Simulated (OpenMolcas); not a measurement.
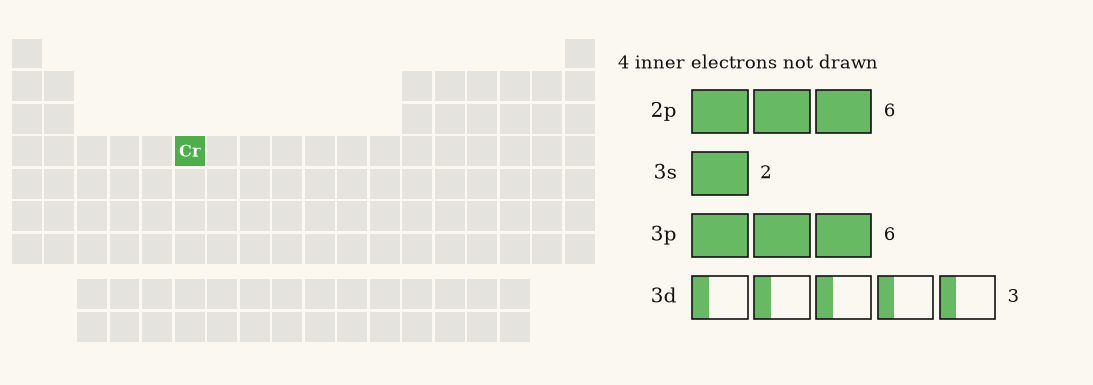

Fig. 1: Left, the place of chromium in the periodic table; right, the outer shells of the leading configuration of the lowest level: a box for each of the 2l + 1 orbitals, shaded by the share of the shell that is filled, with the electron count at the right.

**Run report: Cr³⁺, multiconfigurational calculation (part 1 of 2)**

System: Cr³⁺, among 6 point charges of −2.2 e at 1.69 Å, trigonal antiprism (D3d), axial distortion 0.83, whose field is part of the energies.
Method: state-averaged CASSCF, active space 3 electrons in the shell 3d, basis ANO-RCC-VTZP, DKH2 scalar Hamiltonian, spin-orbit coupling by RASSI with atomic mean-field integrals (OpenMolcas).

**Summary**

| quantity | value |
| --- | --- |
| outcome | converged |
| energy of the lowest spin-free term | −1060.26560 hartree |
| energy of the lowest spin-orbit level | −1060.26574 hartree |
| largest spread among components of a term | 0.0 cm⁻¹ |
| hardware | 1 CPU thread, shared host |
| wall time | 24 s |

**Notes**

Without dynamic correlation the splittings between terms come out too large, often by 20 to 50 %. To bear in mind: point charges lack covalency, field too small at true ligand charges.

**The input**
```
&GATEWAY
Coord
1

Cr 0.0 0.0 0.0
Basis=ANO-RCC-VTZP
Group=XYZ
NoMove
AngMom=0.0 0.0 0.0
AMFI
XField
3 Angstrom 0
0.000000 1.203957 1.185997 -2.200000
1.042657 -0.601978 1.185997 -2.200000
1.042657 0.601978 -1.185997 -2.200000
&SEWARD
&RASSCF
FileOrb=start.orb
Symmetry=1
Spin=4
nActEl=3 0 0
Inactive=3 6
Ras2=5 0
CIRoot=10 10 1
SDav=10
CIMx=300
Iter=120 100
PrWF=0.3
OrbListing=Nothing
MaxOrb=0
SupSym
1
15 4 5 6 7 8 12 13 14 15 16 17 18 19 20 21
0
>>> COPY $Project.JobIph JOB001
&RASSCF
FileOrb=start.orb
Symmetry=1
Spin=2
nActEl=3 0 0
Inactive=3 6
Ras2=5 0
CIRoot=40 40 1
SDav=40
CIMx=300
Iter=120 100
PrWF=0.3
OrbListing=Nothing
MaxOrb=0
SupSym
1
15 4 5 6 7 8 12 13 14 15 16 17 18 19 20 21
0
>>> COPY $Project.JobIph JOB002
&RASSI
NrOfJobIphs=2 10 40
1 2 3 4 5 6 7 8 9 10
1 2 3 4 5 6 7 8 9 10 11 12 13 14 15 16 17 18 19 20 21 22 23 24 25 26 27
28 29 30 31 32 33 34 35 36 37 38 39 40
IphNames
JOB001
JOB002
EJob
SpinOrbit
DIPRint=1.0
SOCoupling=1000.0
Subsets=2
Property=9
'ANGMOM' 1 'ANGMOM' 2 'ANGMOM' 3 'MLTPL  1' 1 'MLTPL  1' 2 'MLTPL  1' 3
'AMFI' 1 'AMFI' 2 'AMFI' 3
SOProperty=3
'ANGMOM' 1 'ANGMOM' 2 'ANGMOM' 3
```

The file start.orb holds starting orbitals from an earlier step. A driver script formed the levels outside the program, from RASSI's spin-orbit matrix and the active-space energies, averaged over the components of each term or state.

Run as:
```bash
OMP_NUM_THREADS=1 MOLCAS_MEM=1689 MOLCAS_PROJECT=a pymolcas a.inp > a.log  # once for each step of the input, in one work folder
```

**The program's output (extracts)**
```
--- SEWARD ---
Basis set label: CR.ANO-RCC...6S5P3D2F1G.

      Electronic valence basis set:
      ------------------
      Associated Effective Charge  24.000000 au
      Associated Actual Charge     24.000000 au
      Nuclear Model: Point charge

      Shell  nPrim  nBasis  Cartesian Spherical Contaminant
         s      21       6        X
         p      15       5        X
         d      10       3                 X
         f       6       2                 X
         g       4       1                 X
                  Relativistic Douglas-Kroll-Hess integrals:
                    - DKH order of Hamiltonian: 2
                    - DKH order of Properties : 0
                  Atomic mean-field integrals
--- RASSCF ---
Wave function specifications:
      -----------------------------

      Number of closed shell electrons          18
      Number of electrons in active shells       3
      Max number of holes in RAS1 space          0
      Max nr of electrons in RAS3 space          0
      Number of inactive orbitals                9
      Number of active orbitals                  5
      Number of secondary orbitals              45
      Spin quantum number                      1.5
      State symmetry                             1
Orbital specifications:
      -----------------------

      Symmetry species                           1   2
                                                ag  au
      Frozen orbitals                            0   0
      Inactive orbitals                          3   6
      Active orbitals                            5   0
      RAS1 orbitals                              0   0
      RAS2 orbitals                              5   0
      RAS3 orbitals                              0   0
      Secondary orbitals                        22  23
      Deleted orbitals                           0   0
      Number of basis functions                 30  29
      Number of CSFs                            10
      Number of root(s) required                10
      Iter CI   SX   CI       RASSCF       Energy    max ROT     max BLB   max BLB  Level Ln srch  Step   QN
          iter iter root      energy       change     param      element    value   shift minimum  type update
 Nr of preliminary CI iterations:   1
      Total energies have been shifted. Add                -1000.00 au
        1   1   14    0   -59.94416034    0.00E+00  -2.60E-01*   6  12 2 -4.36E-01*  0.00   0.00    SX    NO
        2   1   21    0   -60.14533236   -2.01E-01* -3.46E-01*   5  11 2  2.11E-01*  0.00   0.00    SX    NO
        3   1   15    0   -60.05850689    8.68E-02*  3.12E-01*   4  10 2 -1.90E-01*  0.00   0.00    SX    NO
        4   1   21    0   -60.15384430   -9.53E-02* -2.18E-01*   5  11 2  1.72E-01*  0.00   0.00    SX    NO
        5   1   16    0   -60.12918450    2.47E-02* -6.93E-02    5  11 2 -1.22E-01*  0.00   0.39    LS   YES
        6   1   16    0   -60.15984958   -3.07E-02* -1.23E-01*   4  12 1  3.82E-02*  0.00   1.92    QN   YES
        7   1   18    0   -60.17352654   -1.37E-02*  2.18E-02    5  11 2  1.33E-02*  0.00   0.92    QN   YES
        8   1   17    0   -60.17369720   -1.71E-04*  1.28E-02    4  12 1  4.11E-03*  0.00   0.62    QN   YES
        9   1   16    0   -60.17386826   -1.71E-04* -1.24E-02    7  17 1  1.42E-03*  0.00   0.99    QN   YES
       10   1   16    0   -60.17383010    3.82E-05*  1.89E-02    7  17 1 -1.62E-03*  0.00   0.37    SX   YES
        ...
       22   1   15    0   -60.17389013   -1.82E-05* -6.51E-04    5  21 1  1.36E-04*  0.00   1.12    QN   YES
       23   1   14    0   -60.17389039   -2.63E-07* -3.09E-04    6  19 1 -7.34E-05   0.00   0.81    QN   YES
       24   1   12    0   -60.17389042   -2.80E-08*  9.14E-05    6  19 1  2.79E-05   0.00   0.75    QN   YES
       25   1   10    0   -60.17389043   -5.20E-09  -1.15E-05    5  18 1 -4.48E-06   0.00   0.90    QN   YES
      Convergence after 25 iterations
       26   1   10    0   -60.17389043   -1.68E-10  -1.15E-05    5  13 1  1.61E-06   0.00   0.90    QN   YES
      Natural orbitals and occupation numbers for root  1
      sym 1:   0.992052   0.007948   1.000000   0.007948   0.992052
      Natural orbitals and occupation numbers for root  2
      sym 1:   0.911632   0.911632   0.088368   0.088368   1.000000
      Natural orbitals and occupation numbers for root  3
      sym 1:   0.911631   0.088369   0.088369   0.911631   1.000000
::    RASSCF root number  1 Total energy:  -1060.26560244
::    RASSCF root number  2 Total energy:  -1060.23346845
::    RASSCF root number  3 Total energy:  -1060.23346842
::    RASSCF root number  4 Total energy:  -1060.18503750
::    RASSCF root number  5 Total energy:  -1060.17583312
::    RASSCF root number  6 Total energy:  -1060.17200680
::    RASSCF root number  7 Total energy:  -1060.17200680
::    RASSCF root number  8 Total energy:  -1060.13304058
::    RASSCF root number  9 Total energy:  -1060.13304057
::    RASSCF root number 10 Total energy:  -1060.03539960
--- RASSCF ---
Wave function specifications:
      -----------------------------

      Number of closed shell electrons          18
      Number of electrons in active shells       3
      Max number of holes in RAS1 space          0
      Max nr of electrons in RAS3 space          0
      Number of inactive orbitals                9
      Number of active orbitals                  5
      Number of secondary orbitals              45
      Spin quantum number                      0.5
      State symmetry                             1
Orbital specifications:
      -----------------------

      Symmetry species                           1   2
                                                ag  au
      Frozen orbitals                            0   0
      Inactive orbitals                          3   6
      Active orbitals                            5   0
      RAS1 orbitals                              0   0
      RAS2 orbitals                              5   0
      RAS3 orbitals                              0   0
      Secondary orbitals                        22  23
      Deleted orbitals                           0   0
      Number of basis functions                 30  29
      Number of CSFs                            40
      Number of root(s) required                40
      Iter CI   SX   CI       RASSCF       Energy    max ROT     max BLB   max BLB  Level Ln srch  Step   QN
          iter iter root      energy       change     param      element    value   shift minimum  type update
 Nr of preliminary CI iterations:   1
      Total energies have been shifted. Add                -1000.00 au
        1   1   15    0   -60.06108880    0.00E+00  -1.03E-01*   4  12 1 -1.26E-02*  0.00   0.00    SX    NO
        2   1   17    0   -60.05610732    4.98E-03*  1.66E-01*   5  10 2 -4.01E-02*  0.00   0.00    SX    NO
        3   1   24    0   -60.05247116    3.64E-03*  3.76E-01*   5  10 2  5.61E-02*  0.00   0.00    SX    NO
        4   1   15    0   -59.95931076    9.32E-02*  3.50E-01*   4  11 2 -1.50E-01*  0.00   0.00    SX    NO
        5   1   25    0   -60.04283592   -8.35E-02*  1.31E-01*   4  11 2  1.61E-01*  0.00   0.72    QN   YES
        6   1   18    0   -60.05669406   -1.39E-02* -2.30E-02    4  11 2  4.49E-02*  0.00   0.79    QN   YES
        7   1   17    0   -60.05926799   -2.57E-03*  1.31E-02    6  12 2 -3.50E-02*  0.00   0.76    QN   YES
        8   1   17    0   -60.05887139    3.97E-04*  7.24E-02    4  12 1  2.04E-02*  0.00   0.14    SX   YES
        9   1   18    0   -60.06223850   -3.37E-03*  2.22E-02    5  10 2  1.52E-02*  0.00   0.79    QN   YES
       10   1   16    0   -60.06244035   -2.02E-04* -7.55E-03    4  12 1  2.86E-03*  0.00   0.66    QN   YES
       11   1   15    0   -60.06252294   -8.26E-05* -2.39E-03    5  10 2 -7.50E-04*  0.00   1.30    QN   YES
       12   1   13    0   -60.06252779   -4.85E-06* -2.67E-04    5  10 2  8.44E-05   0.00   0.90    QN   YES
       13   1    9    0   -60.06252786   -6.75E-08* -1.44E-04    7  17 1  1.99E-05   0.00   0.84    QN   YES
       14   1   11    0   -60.06252787   -4.07E-09  -4.94E-05    4  12 1  1.10E-05   0.00   0.62    QN   YES
      Convergence after 14 iterations
       15   1   11    0   -60.06252787   -2.85E-09  -4.94E-05    6  19 1 -1.14E-06   0.00   0.62    QN   YES
      Natural orbitals and occupation numbers for root  1
      sym 1:   1.819706   0.017497   0.116080   0.045797   1.000920
      Natural orbitals and occupation numbers for root  2
      sym 1:   0.994069   0.036885   0.127062   0.019072   1.822911
      Natural orbitals and occupation numbers for root  3
      sym 1:   0.997218   0.019617   0.021407   0.905978   1.055779
::    RASSCF root number  1 Total energy:  -1060.19616795
::    RASSCF root number  2 Total energy:  -1060.19616794
::    RASSCF root number  3 Total energy:  -1060.18592052
::    RASSCF root number  4 Total energy:  -1060.18592051
::    RASSCF root number  5 Total energy:  -1060.16441710
::    RASSCF root number  6 Total energy:  -1060.16304192
::    RASSCF root number  7 Total energy:  -1060.15622664
::    RASSCF root number  8 Total energy:  -1060.15622661
::    RASSCF root number  9 Total energy:  -1060.15348709
::    RASSCF root number 10 Total energy:  -1060.14858839
::    RASSCF root number 11 Total energy:  -1060.13366962
::    RASSCF root number 12 Total energy:  -1060.13366958
::    RASSCF root number 13 Total energy:  -1060.12724308
::    RASSCF root number 14 Total energy:  -1060.12724301
::    RASSCF root number 15 Total energy:  -1060.09286854
::    RASSCF root number 16 Total energy:  -1060.09286852
::    RASSCF root number 17 Total energy:  -1060.09096157
::    RASSCF root number 18 Total energy:  -1060.07968453
::    RASSCF root number 19 Total energy:  -1060.07860995
::    RASSCF root number 20 Total energy:  -1060.07860994
::    RASSCF root number 21 Total energy:  -1060.07484307
::    RASSCF root number 22 Total energy:  -1060.07484304
::    RASSCF root number 23 Total energy:  -1060.06970594
::    RASSCF root number 24 Total energy:  -1060.06970594
::    RASSCF root number 25 Total energy:  -1060.06204261
::    RASSCF root number 26 Total energy:  -1060.05458943
::    RASSCF root number 27 Total energy:  -1060.05458942
::    RASSCF root number 28 Total energy:  -1060.05016430
::    RASSCF root number 29 Total energy:  -1060.03465077
::    RASSCF root number 30 Total energy:  -1060.03135361
```

(Continued in part 2.)
